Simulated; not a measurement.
# Heat capacity of Ta from its phonons

Ta in the cubic space group Im3̄m; a = 3.281 Å. The phonons behind the curve were computed with PBEsol from force constants that density-functional perturbation theory gave on 4 × 4 × 4 wavevectors (a plane-wave cutoff of 420 eV and 24 × 24 × 24 k-points), at the computed lattice constants.

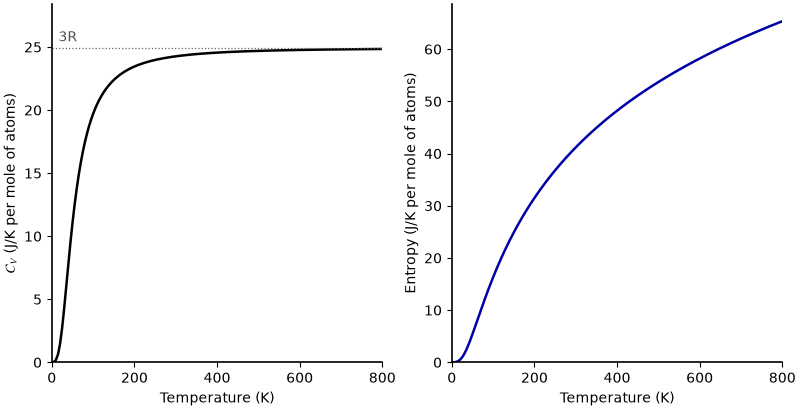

At 300 K the heat capacity is 24.3 J/K per mole of atoms, 97 % of the classical 3R = 24.9. It passes half of the classical value at 55 K. The highest phonon frequency is 168 cm⁻¹, which corresponds to 242 K: far below that temperature the stiffest modes are hardly excited. The vibrational entropy at 300 K is 41.2 J/K per mole of atoms. All of this is harmonic, at constant volume.

Measured cost: 8.1 min on 4 threads of Arm Neoverse N1, shared host (DFPT phonons, PBEsol, Ta, 1 atom, k-mesh 24×24×24, cutoff 420 eV, q-mesh 4×4×4).
